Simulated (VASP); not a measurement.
# Gap, carriers and strain in ZnS

The runs below take ZnS at its given cell and follow the band edges through several levels. The start is a cell from a database of measured crystal structures.

Main program and level: VASP 6.6.1; PBEsol; plane waves and PAW (Zn, S), in the first sound run; inputs show where later runs differ.

The experiments to compare with:

“Electronic, vibrational, and thermodynamic properties of ZnS (zincblende and rocksalt structure)” (2009, arxiv:0911.5022) quotes from earlier work for ZnS, zincblende (literature value, sample not described, 19 K): band gap (direct gap E0 at Gamma) 3.85 eV [literature value at 19 K; includes electron-phonon renormalization, which the paper puts …].

This is a report of a sequence of runs, with most program output left out.

The database entry behind the starting cell differs from later determinations by our own check (about 0.1 % short), so it need not match the best structure at ambient conditions.

### Step 1. The structure

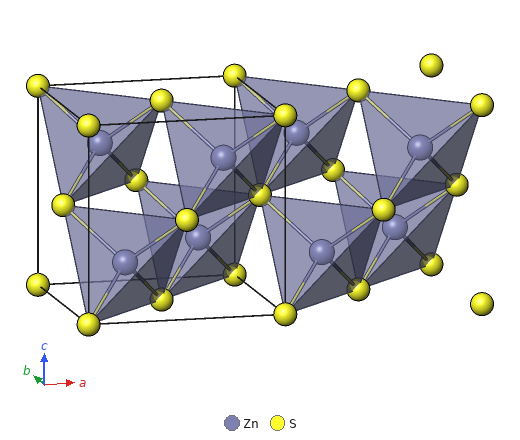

The cell as given, slightly off an axis (zinc blue, sulfur yellow). 2×1×1 cells are drawn. This picture shows the conventional cell, with its axes. Bonds to atoms that aren't drawn are left out. Some periodic images of atoms are drawn too.

Coordinates:

```xyz
2
Lattice="0.0000 2.7020 2.7020 2.7020 0.0000 2.7020 2.7020 2.7020 0.0000" Properties=species:S:1:pos:R:3 pbc="T T T"
Zn    4.0530    4.0530    4.0530
S     0.0000    0.0000    0.0000
```

### Step 2. Relaxation of the atoms

The cell is kept as given; the atoms are relaxed first, so that no residual force shifts the band edges.

Contents of INCAR:

```
SYSTEM = ZnS
PREC = Accurate
ENCUT = 400
EDIFF = 1E-06
NELM = 100
ISMEAR = 0
SIGMA = 0.02
LREAL = .FALSE.
ALGO = Normal
GGA = PS
NBANDS = 15
LORBIT = 11
LWAVE = .FALSE.
LCHARG = .FALSE.
KPAR = 4
IBRION = 2
NSW = 40
ISIF = 2
EDIFFG = -0.005
```

Contents of POSCAR:

```
ZnS
1.0
    0.0000000000      2.7020000000      2.7020000000
    2.7020000000      0.0000000000      2.7020000000
    2.7020000000      2.7020000000      0.0000000000
Zn S
1 1
Direct
    0.7500000000      0.7500000000      0.7500000000
    0.0000000000      0.0000000000      0.0000000000
```

Contents of KPOINTS:

```
Automatic mesh
0
Gamma
10 10 10
0 0 0
```

The projector-augmented-wave data sets are Zn and S (PBE family, release 64).

Launch:

```bash
$ mpirun -np 4 vasp_std
```

Wall time 9 s (4 MPI ranks of Intel Xeon Platinum 8259CL at 2.50GHz (Skylake/Cascade Lake), shared host); peak memory 0.6 GiB; 32 s of CPU time.

The gap is read on the k-mesh alone, so it is an upper bound where the band edges lie off the mesh. The PAW data sets were made with PBE, which is usual practice but a small mismatch for other functionals. The run keeps the 24 symmetry operations of its start, so it cannot find a distortion of lower symmetry.

The forces vanish from the start, and no atom moves.

This step gave:

```
SCF cycles                     : 12
electrons                      : 18
bands                          : 15
irreducible k-points           : 47
symmetry operations            : 24
free energy (TOTEN)            : -7.581 eV
Fermi energy                   : 2.179 eV
pressure                       : -2.027 GPa
metallic                       : no
valence top at k               : 0, 0, 0
conduction bottom at k         : 0, 0, 0
least direct gap at k          : 0, 0, 0
gap on the k-mesh              : 1.975 eV
least direct gap on the k-mesh : 1.975 eV
```

### Step 3. Bands on a dense mesh

A dense even mesh and a path are solved together, since either alone can miss a band edge.

INCAR, as its differences from that of step 2:

```diff
@@ -10,3 +10,3 @@
 GGA = PS
-NBANDS = 15
+NBANDS = 21
 LORBIT = 11
@@ -15,5 +15,2 @@
 KPAR = 4
-IBRION = 2
-NSW = 40
 ISIF = 2
-EDIFFG = -0.005
```

POSCAR is that of step 2.

Contents of KPOINTS:

```
Automatic mesh
0
Gamma
12 12 12
0 0 0
```

Contents of KPOINTS_OPT:

```
Line mode
24
Line-mode
Reciprocal
  0.00000000   0.00000000   0.00000000 GAMMA
  0.50000000   0.00000000   0.50000000 X

  0.50000000   0.00000000   0.50000000 X
  0.50000000   0.25000000   0.75000000 W

  0.50000000   0.25000000   0.75000000 W
  0.37500000   0.37500000   0.75000000 K

  0.37500000   0.37500000   0.75000000 K
  0.00000000   0.00000000   0.00000000 GAMMA

  0.00000000   0.00000000   0.00000000 GAMMA
  0.50000000   0.50000000   0.50000000 L

  0.50000000   0.50000000   0.50000000 L
  0.62500000   0.25000000   0.62500000 U

  0.62500000   0.25000000   0.62500000 U
  0.50000000   0.25000000   0.75000000 W

  0.50000000   0.25000000   0.75000000 W
  0.50000000   0.50000000   0.50000000 L

  0.50000000   0.50000000   0.50000000 L
  0.37500000   0.37500000   0.75000000 K

  0.62500000   0.25000000   0.62500000 U
  0.50000000   0.00000000   0.50000000 X
```

Launch:

```bash
$ mpirun -np 4 vasp_std
```

Wall time 40 s (4 MPI ranks); peak memory 0.76 GiB.

Numbers from this step:

```yaml
bands: 21
irreducible_k_points: 72
fermi_energy: 2.191 eV
pressure: -2.058 GPa
least_gap_on_mesh_and_path: 1.975 eV
least_direct_gap_on_mesh_and_path: 1.975 eV
```

The electronic bands at the labelled points (eV, zero at the valence-band top; v1 is the highest filled band, c1 the lowest empty one):

```
    point     v4     v3     v2     v1    c1    c2     c3     c4
        Γ  -5.87   0.00   0.00   0.00  1.98  6.31   6.31   6.31
        X  -5.65  -4.61  -2.25  -2.25  3.24  3.97  10.83  11.87
        W  -5.46  -4.64  -2.80  -2.76  5.57  5.99   7.75   8.09
        K  -5.52  -4.67  -3.17  -1.83  3.99  5.88   9.26   9.71
        Γ  -5.87   0.00   0.00   0.00  1.98  6.31   6.31   6.31
        L  -5.67  -5.36  -0.88  -0.88  3.19  6.83   6.83   8.70
        U  -5.52  -4.67  -3.17  -1.83  3.99  5.88   9.26   9.71
        W  -5.46  -4.64  -2.80  -2.76  5.57  5.99   7.75   8.09
        L  -5.67  -5.36  -0.88  -0.88  3.19  6.83   6.83   8.70
        K  -5.52  -4.67  -3.17  -1.83  3.99  5.88   9.26   9.71
jump to U  -5.52  -4.67  -3.17  -1.83  3.99  5.88   9.26   9.71
        X  -5.65  -4.61  -2.25  -2.25  3.24  3.97  10.83  11.87
```

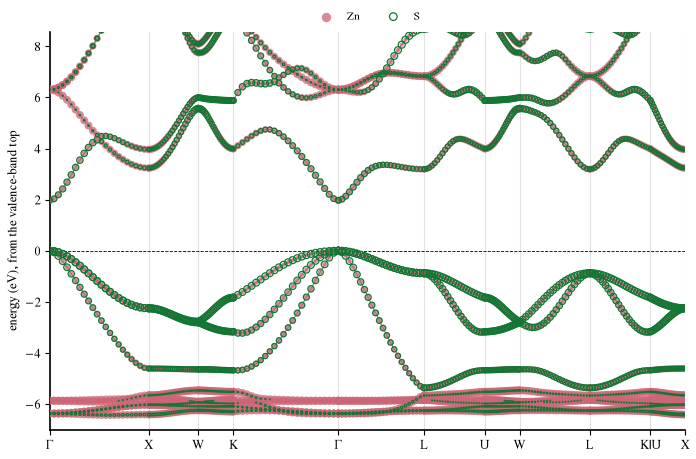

Electronic bands along the path; dots are coloured as in the legend, and their area grows with the weight.

The path shows a direct gap of 1.98 eV (valence top at Γ, conduction bottom at Γ).

### Step 4. Effective masses

Masses follow from the curvature at each edge; two step lengths test the parabola and the numerical noise.

Contents of INCAR:

```
SYSTEM = ZnS
PREC = Accurate
ENCUT = 400
EDIFF = 1E-08
NELM = 100
ISMEAR = 0
SIGMA = 0.02
LREAL = .FALSE.
ALGO = Normal
GGA = PS
NBANDS = 15
LORBIT = 11
LWAVE = .FALSE.
LCHARG = .FALSE.
KPAR = 4
```

POSCAR is that of step 3.

Contents of KPOINTS:

```
Automatic mesh
0
Gamma
10 10 10
0 0 0
```

Contents of KPOINTS_OPT:

```
points round the band edges
26
Reciprocal
  0.0000000000   0.0000000000   0.0000000000 1
  0.0000000000   0.0000000000   0.0000000000 1
 -0.0000000000  -0.0034402932  -0.0034402932 1
  0.0000000000   0.0034402932   0.0034402932 1
 -0.0034402932   0.0000000000  -0.0034402932 1
  0.0034402932   0.0000000000   0.0034402932 1
 -0.0034402932  -0.0034402932   0.0000000000 1
  0.0034402932   0.0034402932   0.0000000000 1
 -0.0000000000  -0.0129010997  -0.0129010997 1
  0.0000000000   0.0129010997   0.0129010997 1
 -0.0129010997   0.0000000000  -0.0129010997 1
  0.0129010997   0.0000000000   0.0129010997 1
 -0.0129010997  -0.0129010997   0.0000000000 1
  0.0129010997   0.0129010997   0.0000000000 1
 -0.0000000000  -0.0034402932  -0.0034402932 1
  0.0000000000   0.0034402932   0.0034402932 1
 -0.0034402932   0.0000000000  -0.0034402932 1
  0.0034402932   0.0000000000   0.0034402932 1
 -0.0034402932  -0.0034402932   0.0000000000 1
  0.0034402932   0.0034402932   0.0000000000 1
 -0.0000000000  -0.0129010997  -0.0129010997 1
  0.0000000000   0.0129010997   0.0129010997 1
 -0.0129010997   0.0000000000  -0.0129010997 1
  0.0129010997   0.0000000000   0.0129010997 1
 -0.0129010997  -0.0129010997   0.0000000000 1
  0.0129010997   0.0129010997   0.0000000000 1
```

Launch:

```bash
$ mpirun -np 4 vasp_std
```

The job ended after 13 s (4 MPI ranks; peak memory 0.65 GiB).

Numbers from this step:

| Quantity | Value |
| --- | --- |
| SCF cycles | 14 |
| bands | 15 |
| irreducible k-points | 47 |
| Fermi energy | 2.179 eV |
| pressure | -2.025 GPa |

Central differences; holes have negative curvature. Effective masses along the Cartesian axes:

```
edge  band from the gap  direction  step (Å⁻¹)  mass (electron masses)
 VBM                 -1          x       0.008                 -0.6824
 VBM                 -2          x       0.008                 -0.6817
 VBM                 -3          x       0.008                 -0.1751
 VBM                 -1          y       0.008                 -0.6824
 VBM                 -2          y       0.008                 -0.6817
 VBM                 -3          y       0.008                 -0.1751
 VBM                 -1          z       0.008                 -0.6824
 VBM                 -2          z       0.008                 -0.6817
 VBM                 -3          z       0.008                 -0.1751
 VBM                 -1          x        0.03                 -0.6833
 VBM                 -2          x        0.03                 -0.6832
 VBM                 -3          x        0.03                 -0.1768
 VBM                 -1          y        0.03                 -0.6833
 VBM                 -2          y        0.03                 -0.6832
 VBM                 -3          y        0.03                 -0.1768
 VBM                 -1          z        0.03                 -0.6833
 VBM                 -2          z        0.03                 -0.6832
 VBM                 -3          z        0.03                 -0.1768
 CBM                  1          x       0.008                  0.1612
 CBM                  1          y       0.008                  0.1612
 CBM                  1          z       0.008                  0.1612
 CBM                  1          x        0.03                  0.1627
 CBM                  1          y        0.03                  0.1627
 CBM                  1          z        0.03                  0.1627
```

At -2.0 GPa the cell is away from the equilibrium volume of this level: left free, it would shrink.

### Step 5. Bands with spin-orbit coupling

This step: PBEsol, spin-orbit coupling; plane waves and PAW (Zn, S) (VASP 6.6.1).

Spin-orbit coupling can split and shift the band edges, more so for heavy elements, so the bands are solved again with spinors.

Contents of INCAR:

```
SYSTEM = ZnS
PREC = Accurate
ENCUT = 400
EDIFF = 1E-06
NELM = 100
ISMEAR = 0
SIGMA = 0.02
LREAL = .FALSE.
ALGO = Normal
GGA = PS
LNONCOLLINEAR = .TRUE.
MAGMOM = 0 0 0 0 0 0
NBANDS = 30
GGA_COMPAT = .FALSE.
LASPH = .TRUE.
LSORBIT = .TRUE.
LORBIT = 11
LWAVE = .FALSE.
LCHARG = .FALSE.
KPAR = 4
ISIF = 2
```

POSCAR is that of step 4.

KPOINTS is that of step 4.

Contents of KPOINTS_OPT:

```
Line mode
16
Line-mode
Reciprocal
  0.00000000   0.00000000   0.00000000 GAMMA
  0.50000000   0.00000000   0.50000000 X

  0.50000000   0.00000000   0.50000000 X
  0.50000000   0.25000000   0.75000000 W

  0.50000000   0.25000000   0.75000000 W
  0.37500000   0.37500000   0.75000000 K

  0.37500000   0.37500000   0.75000000 K
  0.00000000   0.00000000   0.00000000 GAMMA

  0.00000000   0.00000000   0.00000000 GAMMA
  0.50000000   0.50000000   0.50000000 L

  0.50000000   0.50000000   0.50000000 L
  0.62500000   0.25000000   0.62500000 U

  0.62500000   0.25000000   0.62500000 U
  0.50000000   0.25000000   0.75000000 W

  0.50000000   0.25000000   0.75000000 W
  0.50000000   0.50000000   0.50000000 L

  0.50000000   0.50000000   0.50000000 L
  0.37500000   0.37500000   0.75000000 K

  0.62500000   0.25000000   0.62500000 U
  0.50000000   0.00000000   0.50000000 X
```

Launch:

```bash
$ mpirun -np 4 vasp_ncl
```

It took 2 min on 4 MPI ranks; peak memory 1.4 GiB.

LASPH is switched on together with spin-orbit coupling, so the change from the scalar run holds both.

Numbers from this step:

```
SCF cycles                        : 12
bands                             : 30
irreducible k-points              : 73
free energy (TOTEN)               : -7.587 eV
Fermi energy                      : 2.180 eV
pressure                          : -2.043 GPa
least gap on mesh and path        : 1.956 eV
least direct gap on mesh and path : 1.956 eV
```

The spin moment in the PAW sphere vanishes on all atoms.

On-site spin-orbit energy by atom:

```
atom  on-site spin-orbit energy (eV)
 Zn1                         -0.0084
  S2                         -0.0018
```

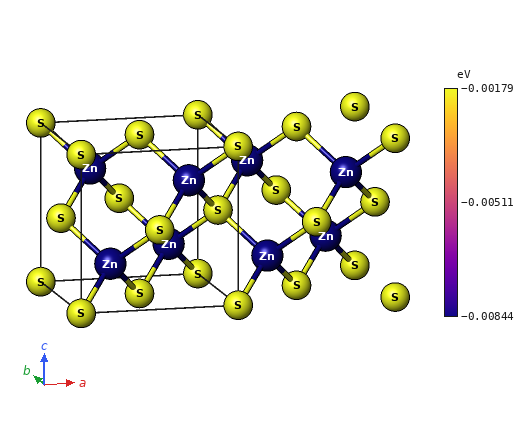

Atoms coloured by on-site spin-orbit energy. Bonds to atoms that aren't drawn are left out. 2×1×1 conventional cells are drawn. Some periodic images of atoms are drawn too.

Electronic bands along the path, in eV, zero at the valence-band top; v1 is the highest filled band, c1 the lowest empty one:

```
    point     v4     v3     v2     v1    c1    c2    c3    c4
        Γ   0.00   0.00   0.00   0.00  1.96  1.96  6.18  6.18
        X  -2.28  -2.28  -2.26  -2.26  3.22  3.22  3.95  3.95
        W  -2.84  -2.81  -2.79  -2.77  5.55  5.55  5.96  5.99
        K  -3.19  -3.18  -1.86  -1.85  3.97  3.97  5.85  5.87
        Γ   0.00   0.00   0.00   0.00  1.96  1.96  6.18  6.18
        L  -0.92  -0.92  -0.88  -0.88  3.17  3.17  6.78  6.78
        U  -3.19  -3.18  -1.86  -1.85  3.97  3.97  5.85  5.87
        W  -2.84  -2.81  -2.79  -2.77  5.55  5.55  5.96  5.99
        L  -0.92  -0.92  -0.88  -0.88  3.17  3.17  6.78  6.78
        K  -3.19  -3.18  -1.86  -1.85  3.97  3.97  5.85  5.87
jump to U  -3.19  -3.18  -1.86  -1.85  3.97  3.97  5.85  5.87
        X  -2.28  -2.28  -2.26  -2.26  3.22  3.22  3.95  3.95
```

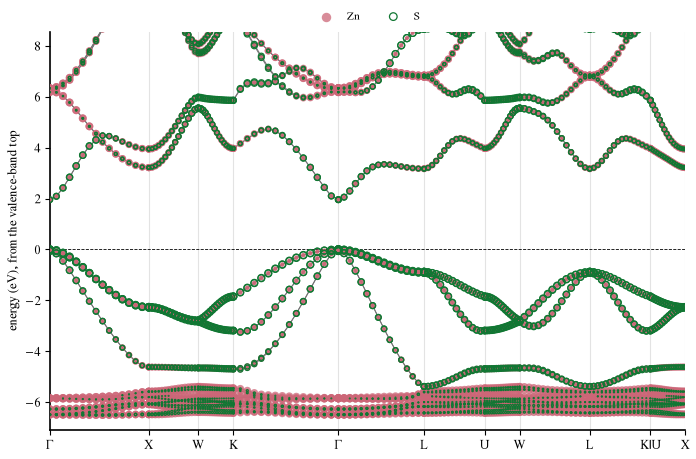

Electronic bands along the path; dots are coloured as in the legend, and their area grows with the weight.

### Step 6. Effective masses with spin-orbit coupling

The masses are taken again with the coupling, at the edges of the step before.

INCAR, as its differences from that of step 5:

```diff
@@ -3,3 +3,3 @@
 ENCUT = 400
-EDIFF = 1E-06
+EDIFF = 1E-08
 NELM = 100
@@ -20,2 +20 @@
 KPAR = 4
-ISIF = 2
```

POSCAR is that of step 5.

KPOINTS is that of step 5.

Contents of KPOINTS_OPT:

```
points round the band edges
26
Reciprocal
  0.0000000000   0.0000000000   0.0000000000 1
  0.0000000000   0.0000000000   0.0000000000 1
 -0.0000000000  -0.0034402932  -0.0034402932 1
  0.0000000000   0.0034402932   0.0034402932 1
 -0.0034402932   0.0000000000  -0.0034402932 1
  0.0034402932   0.0000000000   0.0034402932 1
 -0.0034402932  -0.0034402932   0.0000000000 1
  0.0034402932   0.0034402932   0.0000000000 1
 -0.0000000000  -0.0129010997  -0.0129010997 1
  0.0000000000   0.0129010997   0.0129010997 1
 -0.0129010997   0.0000000000  -0.0129010997 1
  0.0129010997   0.0000000000   0.0129010997 1
 -0.0129010997  -0.0129010997   0.0000000000 1
  0.0129010997   0.0129010997   0.0000000000 1
 -0.0000000000  -0.0034402932  -0.0034402932 1
  0.0000000000   0.0034402932   0.0034402932 1
 -0.0034402932   0.0000000000  -0.0034402932 1
  0.0034402932   0.0000000000   0.0034402932 1
 -0.0034402932  -0.0034402932   0.0000000000 1
  0.0034402932   0.0034402932   0.0000000000 1
 -0.0000000000  -0.0129010997  -0.0129010997 1
  0.0000000000   0.0129010997   0.0129010997 1
 -0.0129010997   0.0000000000  -0.0129010997 1
  0.0129010997   0.0000000000   0.0129010997 1
 -0.0129010997  -0.0129010997   0.0000000000 1
  0.0129010997   0.0129010997   0.0000000000 1
```

Launch:

```bash
$ mpirun -np 4 vasp_ncl
```

Run time: 78 s. Hardware: 4 MPI ranks; peak memory 1.3 GiB.

Numbers from this step:

| Property | Result |
| --- | --- |
| SCF cycles | 15 |
| Fermi energy | 2.18 eV |
| pressure | -2.052 GPa |

The spin moment in the PAW sphere vanishes on all atoms.

On-site spin-orbit energy by atom:

```
atom  on-site spin-orbit energy (eV)
 Zn1                         -0.0084
  S2                         -0.0018
```

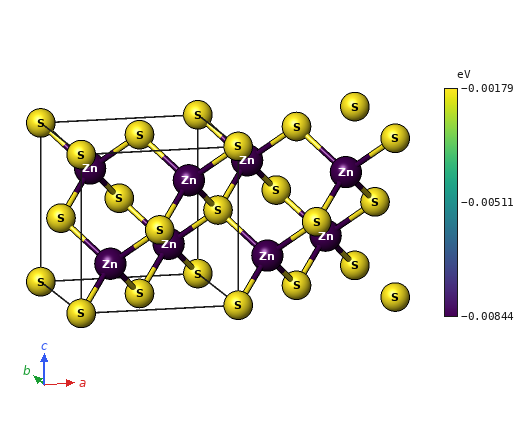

Atoms coloured by on-site spin-orbit energy. Bonds to atoms that aren't drawn are left out. 2×1×1 conventional cells are drawn. Some periodic images of atoms are drawn too.

Central differences; holes have negative curvature. Effective masses along the Cartesian axes:

```
edge  band from the gap  direction  step (Å⁻¹)  mass (electron masses)
 VBM                 -1          x       0.008                 -0.7433
 VBM                 -2          x       0.008                 -0.7432
 VBM                 -3          x       0.008                 -0.2227
 VBM                 -4          x       0.008                 -0.2227
 VBM                 -1          y       0.008                 -0.7433
 VBM                 -2          y       0.008                 -0.7432
 VBM                 -3          y       0.008                 -0.2227
 VBM                 -4          y       0.008                 -0.2227
 VBM                 -1          z       0.008                 -0.7432
 VBM                 -2          z       0.008                 -0.7431
 VBM                 -3          z       0.008                 -0.2227
 VBM                 -4          z       0.008                 -0.2227
 VBM                 -1          x        0.03                 -0.6776
 VBM                 -2          x        0.03                 -0.6776
 VBM                 -3          x        0.03                 -0.2442
 VBM                 -4          x        0.03                 -0.2442
 VBM                 -1          y        0.03                 -0.6776
 VBM                 -2          y        0.03                 -0.6776
 VBM                 -3          y        0.03                 -0.2442
 VBM                 -4          y        0.03                 -0.2442
 VBM                 -1          z        0.03                 -0.6776
 VBM                 -2          z        0.03                 -0.6776
 VBM                 -3          z        0.03                 -0.2442
 VBM                 -4          z        0.03                 -0.2442
 CBM                  1          x       0.008                  0.1612
 CBM                  2          x       0.008                  0.1612
 CBM                  1          y       0.008                  0.1612
 CBM                  2          y       0.008                  0.1612
 CBM                  1          z       0.008                  0.1612
 CBM                  2          z       0.008                  0.1612
 CBM                  1          x        0.03                  0.1627
 CBM                  2          x        0.03                  0.1627
 CBM                  1          y        0.03                  0.1627
 CBM                  2          y        0.03                  0.1627
 CBM                  1          z        0.03                  0.1627
 CBM                  2          z        0.03                  0.1627
```

[end of part 1 of 3]

[Lines on the potential files, build, host, timing and source positions are cut from VASP's logs without a mark.]

[Logs are printed without paths, hosts, clocks, repeated set-up lines and the standing remarks that a program may print on its own settings, such as how far it seeks lower states.]

[Hosts, paths, dates, database ids (printed as entryN), source tags and the programs' standing remarks are cut or masked in the printed files.]

[In band tables of VASP the shares of atoms and orbitals are scaled to a sum of 1 inside the atoms' spheres.]
